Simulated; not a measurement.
# Cost against accuracy in the optics of ZnH2S2 (model structure), part 2 of 2

How far do the settings move the optical read-outs of ZnH2S2 (model structure)? The structure is a model built here, which may or may not match a known phase. It was built so: All Mg replaced by Zn and O replaced by S in the C2/m structure of MgH2O2.

DFT, PBE, plane-wave PAW, default files, scalar-relativistic, independent-particle optical response without local fields.

So far, electronic dielectric constant ε∞, mean over x, y and z (by symmetry where fewer were run): step 3 (spectrum) 5.05.

## (6) Functional revpbe

Against step 3, at the same geometry, the functional changes.

This step: DFT, revPBE, plane-wave PAW, default files, scalar-relativistic, independent-particle optical response without local fields.

Contents of input.yaml:

```yaml
crystal:
  lattice:
    - [3.3833588241, -1.9492828692, -0.0045388384]
    - [3.3833588241, 1.9492828692, -0.0045388384]
    - [-0.0079563961, 0.0, 6.2767152322]
  atoms:
    - { symbol: Zn, position: [0.0, 0.0, 0.0] }
    - { symbol: S, position: [0.6671533271, 0.6671533271, 0.1910309044] }
    - { symbol: S, position: [0.3328466729, 0.3328466729, 0.8089690956] }
    - { symbol: H, position: [0.6668062297, 0.6668062297, 0.4071887806] }
    - { symbol: H, position: [0.3331937703, 0.3331937703, 0.5928112194] }
kpoints:
  mp_grid: { grid: [7, 7, 4] }
scf:
  occupations: { method: fixed }
hamiltonian:
  xc: revpbe
  pseudopotentials: { kind: paw }
output:
  optics:
    e_range: [0, 20]
    de: 0.05
    sigma: 0.2
    nscf_kmesh: { grid: [8, 8, 4] }
    bands: auto
```

Total energies of two functionals don't compare.

The run is started by

```
> dft run input.yaml --threads 2 --pin off --max-ram 5120MiB --backend cpu --events-out ev --progress --plain --runs-dir out
```

Numbers of over 12 decimals in the logs are rounded to 6 here.

What it wrote:

```text
[...]
Crystal: 5 atoms, lattice volume = 82.791 Å³
Basis set: ecut = 420 eV, 1641 PW (Γ)
Bands: 18, of which v1, the nominal top of the filled ones, is band 13 counted from 1 (12 counted from 0)
[...]
k-points: 60 of 196
[...]
SCF 1 converged in 11 iterations: F = -5165.192493 eV  dr2 = 2.87e-12
[...]
SCF converged after 11 iterations
Free energy (F): -5165.192493 eV
[...]
Fermi energy:    3.169499 eV
[...]
(head of the table of spectra)
# eps_inf(xx yy zz) = 4.986880 4.990201 4.719634
# eps_inf_bands = all
# eps_inf_summed_bands(xx yy zz) = 4.961552 4.964869 4.695341
# eps_inf_completed(xx yy zz) = 4.986880 4.990201 4.719634
# k_sum = mesh_cells
# eps2_relative_error = 0.0012
# eps_inf_relative_error = 0.0037
# f_sum_n_eff(xx yy zz) = 16.498609 16.498506 16.768001 of n_electrons = 26.000000
# f_sum_n_eff_momentum_only(xx yy zz) = 18.863204 18.862595 19.141713
# n_bands = 71
# n_bands_set_by = photon_energy
# valid_up_to_ev = 39.176096
# evaluated_top_ev = 56.850000
# all_electron_strengths = true
# band_completion = completed
# lanczos_steps = 6
# wanted_up_to_ev = 28.239977
# change_inside_cells = 0.0003 (estimated)
```

Run time: 37 s. Hardware: 2 threads of Intel Xeon Platinum 8559C (Emerald Rapids), shared host; peak memory 1.2 GiB; 73 s of CPU time.

This step gave:

```
electronic dielectric constant ε∞, mean over x, y and z (by symmetry where fewer were run)                                                          : 4.899
absorption onset, first axis (α over 10⁴ cm⁻¹, or the direct gap if that lies higher)                                                               : 2.807 eV
main peak of Im epsilon, first axis                                                                                                                 : 5.239 eV
photocurrent from vertical transitions in a film 500 nm thick on a perfect mirror (two passes), AM1.5G, no front reflection, all carriers collected : 2.923 mA/cm²
least direct gap on the mesh                                                                                                                        : 2.807 eV
bands summed                                                                                                                                        : 71
spectra valid up to                                                                                                                                 : 39.18 eV
program's estimate of the k-sum error in Im epsilon                                                                                                 : 0.12 %
electrons in the f-sum                                                                                                                              : 16.50
```

The Im ε, E ∥ x or y has structure finer than the step of the table below, so its rows give means over 1 eV, whole bins alone (the curve runs from 0 to 20 eV). Peaks (eV: height): base run 5.2: 11.3, 7.0: 6.47; functional revpbe 5.2: 10.9, 7.0: 6.64.

The runs together, line E ∥ x or y. The Im ε, E ∥ x or y by photon energy; means over each step:

```csv
photon energy (eV),base run,functional revpbe
1,0,0
2,0.00421,2.6e-4
3,1.04,0.738
4,3.53,3.02
5,8.15,7.83
6,5.05,5.07
7,5.86,5.98
8,3.84,3.76
9,3.65,3.66
10,2.81,2.89
11,2.01,2.05
12,1.69,1.69
13,1.95,2.00
14,0.995,1.05
15,0.765,0.791
16,0.631,0.633
17,0.558,0.580
18,0.445,0.452
19,0.333,0.337
```

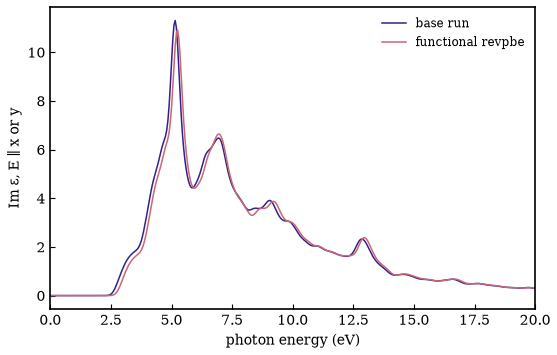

Im ε, E ∥ x or y against photon energy.

ε∞ goes from 5.05 to 4.90, the least direct gap goes from 2.65 to 2.81 eV, the onset goes from 2.65 to 2.81 eV and the main peak goes from 5.14 to 5.24 eV, at about the same cost.

## (7) Line shape, Methfessel-Paxton

Only the lines' width or shape changes, not the transitions.

This step: DFT, PBE, plane-wave PAW, default files, scalar-relativistic, independent-particle optical response without local fields.

input.yaml, as its differences from that of step 6:

```diff
@@ -16,3 +16,3 @@
 hamiltonian:
-  xc: revpbe
+  xc: pbe
   pseudopotentials: { kind: paw }
@@ -22,3 +22,4 @@
     de: 0.05
-    sigma: 0.2
+    sigma: 0.05
+    scheme: methfessel_paxton
     nscf_kmesh: { grid: [8, 8, 4] }
```

What it wrote:

```text
[...]
Crystal: 5 atoms, lattice volume = 82.791 Å³
Basis set: ecut = 420 eV, 1641 PW (Γ)
Bands: 18, of which v1, the nominal top of the filled ones, is band 13 counted from 1 (12 counted from 0)
[...]
k-points: 60 of 196
[...]
SCF 1 converged in 10 iterations: F = -5156.176946 eV  dr2 = 9.69e-12
[...]
SCF converged after 10 iterations
Free energy (F): -5156.176946 eV
[...]
Fermi energy:    3.093083 eV
[...]
(head of the table of spectra)
# eps_inf(xx yy zz) = 5.150229 5.153655 4.838609
# eps_inf_bands = all
# eps_inf_summed_bands(xx yy zz) = 5.124777 5.128197 4.814206
# eps_inf_completed(xx yy zz) = 5.150229 5.153655 4.838609
# k_sum = mesh_cells
# eps2_relative_error = 0.0006
# eps_inf_relative_error = 0.0037
# f_sum_n_eff(xx yy zz) = 16.492102 16.491767 16.762366 of n_electrons = 26.000000
# f_sum_n_eff_momentum_only(xx yy zz) = 18.893182 18.892518 19.173196
# n_bands = 71
# n_bands_set_by = photon_energy
# valid_up_to_ev = 39.447588
# evaluated_top_ev = 56.000000
# all_electron_strengths = true
# band_completion = completed
# lanczos_steps = 6
# wanted_up_to_ev = 28.239977
# change_inside_cells = 0.0003 (estimated)
```

It took 76 s on 2 threads; peak memory 1.3 GiB; 2.5 min of CPU time.

Read-outs, printed or worked out from the files:

- electronic dielectric constant ε∞, mean over x, y and z (by symmetry where fewer were run): 5.047
- absorption onset, first axis (α over 10⁴ cm⁻¹, or the direct gap if that lies higher): 2.665 eV
- main peak of Im epsilon, first axis: 5.156 eV
- photocurrent from vertical transitions in a film 500 nm thick on a perfect mirror (two passes), AM1.5G, no front reflection, all carriers collected: 4.257 mA/cm²
- least direct gap on the mesh: 2.649 eV
- spectra valid up to: 39.45 eV
- program's estimate of the k-sum error in Im epsilon: 0.06 %
- electrons in the f-sum: 16.49

The Im ε, E ∥ z has structure finer than the step of the table below, so its rows give means over 1 eV, whole bins alone (the curve runs from 0 to 20 eV). Peaks (eV: height): base run 6.1: 9.23, 7.7: 9.47; line shape, Methfessel-Paxton 6.1: 9.75, 7.7: 10.3, 9.8: 5.22.

The runs together, line E ∥ z. The Im ε, E ∥ z by photon energy; means over each step:

```
photon energy (eV)  base run  line shape, Methfessel-Paxton
                 2         0                              0
                 3    0.0401                         0.0351
                 4     0.510                          0.486
                 5      4.83                           4.86
                 6      8.22                           8.36
                 7      6.39                           6.19
                 8      7.77                           7.88
                 9      4.30                           4.20
                10      4.27                           4.33
                11      3.40                           3.38
                12      1.87                           1.88
                13     0.912                          0.906
                14     0.634                          0.631
                15     0.457                          0.454
                16     0.415                          0.417
                17     0.304                          0.303
                18     0.261                          0.262
                19     0.203                          0.202
```

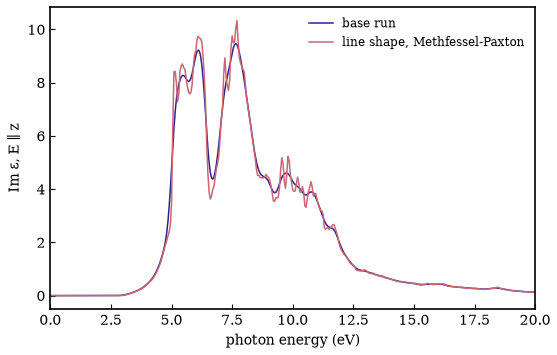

Im ε, E ∥ z, plotted against photon energy.

ε∞ stays at 5.05, the least direct gap stays at 2.65 eV, the onset goes from 2.65 to 2.67 eV and the main peak goes from 5.14 to 5.16 eV, at 2.1 times the base run's time.

## (8) Scissors of 0.8 eV

The gap is opened by hand; the transitions move up and the static response falls.

input.yaml, as its differences from that of step 7:

```diff
@@ -22,4 +22,4 @@
     de: 0.05
-    sigma: 0.05
-    scheme: methfessel_paxton
+    sigma: 0.2
+    scissors: 0.8
     nscf_kmesh: { grid: [8, 8, 4] }
```

What it wrote:

```text
[...]
Crystal: 5 atoms, lattice volume = 82.791 Å³
Basis set: ecut = 420 eV, 1641 PW (Γ)
Bands: 18, of which v1, the nominal top of the filled ones, is band 13 counted from 1 (12 counted from 0)
[...]
k-points: 60 of 196
[...]
SCF 1 converged in 10 iterations: F = -5156.176946 eV  dr2 = 9.69e-12
[...]
SCF converged after 10 iterations
Free energy (F): -5156.176946 eV
[...]
Fermi energy:    3.093083 eV
[...]
(head of the table of spectra)
# eps_inf(xx yy zz) = 4.667293 4.670068 4.452498
# eps_inf_bands = all
# eps_inf_summed_bands(xx yy zz) = 4.639068 4.641835 4.425526
# eps_inf_completed(xx yy zz) = 4.667293 4.670068 4.452498
# k_sum = mesh_cells
# eps2_relative_error = 0.0012
# eps_inf_relative_error = 0.0037
# f_sum_n_eff(xx yy zz) = 16.115036 16.114629 16.411016 of n_electrons = 26.000000
# f_sum_n_eff_momentum_only(xx yy zz) = 18.714357 18.714215 19.014355
# n_bands = 65
# n_bands_set_by = photon_energy
# valid_up_to_ev = 36.906165
# evaluated_top_ev = 55.000000
# all_electron_strengths = true
# band_completion = completed
# lanczos_steps = 7
# wanted_up_to_ev = 28.239977
# change_inside_cells = 0.0002 (estimated)
```

Run time: 31 s. Hardware: 2 threads; peak memory 1.2 GiB; 61 s of CPU time.

This step gave:

| Property | Result |
| --- | --- |
| electronic dielectric constant ε∞, mean over x, y and z (by symmetry where fewer were run) | 4.597 |
| absorption onset, first axis (α over 10⁴ cm⁻¹, or the direct gap if that lies higher) | 3.449 eV |
| main peak of Im epsilon, first axis | 5.945 eV |
| photocurrent from vertical transitions in a film 500 nm thick on a perfect mirror (two passes), AM1.5G, no front reflection, all carriers collected | 0.5019 mA/cm² |
| least direct gap on the mesh | 3.449 eV |
| bands summed | 65 |
| spectra valid up to | 36.91 eV |
| program's estimate of the k-sum error in Im epsilon | 0.12 % |
| electrons in the f-sum | 16.12 |

The Im ε, E ∥ x or y has structure finer than the step of the table below, so its rows give means over 1 eV, whole bins alone (the curve runs from 0 to 20 eV). Peaks (eV: height): base run 5.2: 11.3, 7.0: 6.47; scissors of 0.8 eV 6.0: 11.3, 7.8: 6.47.

The runs together, line E ∥ x or y. The Im ε, E ∥ x or y by photon energy; means over each step:

| photon energy (eV) | base run | scissors of 0.8 eV |
| --- | --- | --- |
| 1 | 0 | 0 |
| 2 | 0.00421 | 0 |
| 3 | 1.04 | 0.0423 |
| 4 | 3.53 | 1.39 |
| 5 | 8.15 | 4.35 |
| 6 | 5.05 | 7.99 |
| 7 | 5.86 | 5.20 |
| 8 | 3.84 | 5.52 |
| 9 | 3.65 | 3.69 |
| 10 | 2.81 | 3.55 |
| 11 | 2.01 | 2.62 |
| 12 | 1.69 | 1.94 |
| 13 | 1.95 | 1.73 |
| 14 | 0.995 | 1.80 |
| 15 | 0.765 | 0.917 |
| 16 | 0.631 | 0.721 |
| 17 | 0.558 | 0.635 |
| 18 | 0.445 | 0.523 |
| 19 | 0.333 | 0.419 |

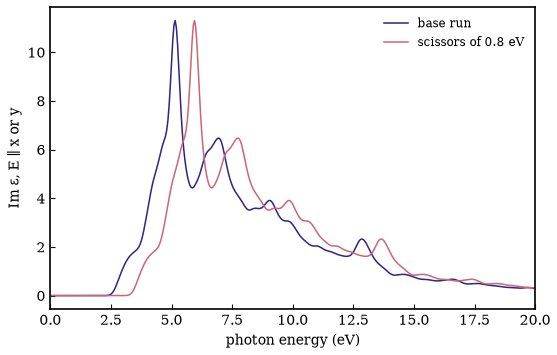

Im ε, E ∥ x or y against photon energy.

ε∞ goes from 5.05 to 4.60, the least direct gap goes from 2.65 to 3.45 eV, the onset goes from 2.65 to 3.45 eV and the main peak goes from 5.14 to 5.94 eV, at about the same cost.

## (9) Cost and result

Missteps, static runs and runs along another axis are left out of this table.

Times are for 2 threads of Intel Xeon Platinum 8559C (Emerald Rapids), shared host. The series side by side:

| no. | run | absorption onset, first axis (α over 10⁴ cm⁻¹, or the direct gap if that lies higher) (eV) | least direct gap on the mesh (eV) | electronic dielectric constant ε∞, mean over x, y and z (by symmetry where fewer were run) | main peak of Im epsilon, first axis (eV) | time | memory (GiB) |
| --- | --- | --- | --- | --- | --- | --- | --- |
| 1 | spectrum | 2.649 | 2.649 | 5.050 | 5.145 | 36 s | 1.2 |
| 2 | bands of the ground state alone | 2.649 | 2.649 | 4.843 | 5.145 | 16 s | 0.67 |
| 3 | functional revpbe | 2.807 | 2.807 | 4.899 | 5.239 | 37 s | 1.2 |
| 4 | line shape, Methfessel-Paxton | 2.665 | 2.649 | 5.047 | 5.156 | 76 s | 1.3 |
| 5 | scissors of 0.8 eV | 3.449 | 3.449 | 4.597 | 5.945 | 31 s | 1.2 |

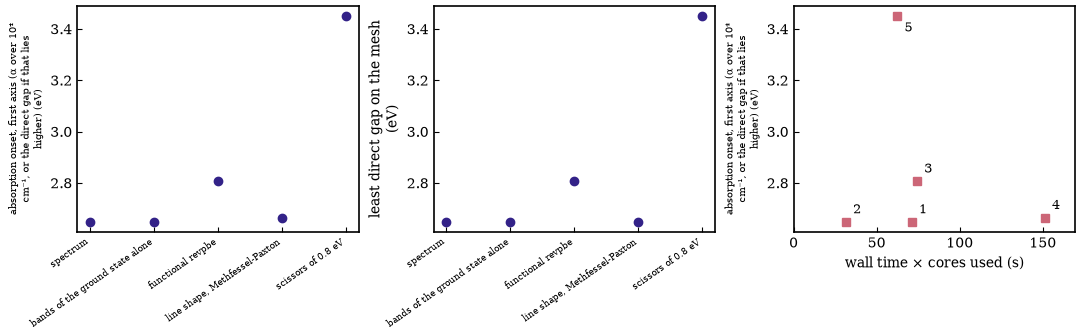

The series as plots; the last panel sets the first result against cost, with the runs numbered as in the table.

## (10) Outcome

| Quantity | Value |
| --- | --- |
| electronic dielectric constant ε∞, mean over x, y and z (by symmetry where fewer were run) (independent particles) | 5.05 |
| absorption onset, first axis (α over 10⁴ cm⁻¹, or the direct gap if that lies higher) | 2.65 eV |
| main peak of Im epsilon, first axis | 5.14 eV |
| photocurrent from vertical transitions in a film 500 nm thick on a perfect mirror (two passes), AM1.5G, no front reflection, all carriers collected | 4.32 mA/cm² |

**Reading.** ε∞, missteps apart, moves most in “scissors of 0.8 eV” (-9 %), “bands of the ground state alone, against the summed bands alone” (-4 %) and “functional revpbe” (-3 %). It changes by under 1 % in “line shape, Methfessel-Paxton”. Absorption passes 10⁴ cm⁻¹ from the direct gap on, 2.65 eV, inside the visible range. Across the runs of step 9 the absorption onset, first axis (α over 10⁴ cm⁻¹, or the direct gap if that lies higher) runs from 2.65 eV (spectrum) to 3.45 eV (scissors of 0.8 eV), while the wall time spans a factor of 4.8. Excitons and phonon-assisted transitions are missing, and so are local fields; PBE gaps are as a rule too small, which pulls the onset down and ε∞ up. In the base run ε includes the program's bounded estimate of what the bands above those summed add. The cell grew by 30 % in the relaxation, which can come from the guessed start or, where layers or molecules are weakly bound, from the missing dispersion term; a larger cell lowers ε.

[Logs are printed without paths, hosts, clocks, repeated set-up lines and the standing remarks that a program may print on its own settings, such as how far it seeks lower states.]

[Hosts, paths, dates, database ids (printed as entryN), source tags and the programs' standing remarks are cut or masked in the printed files.]
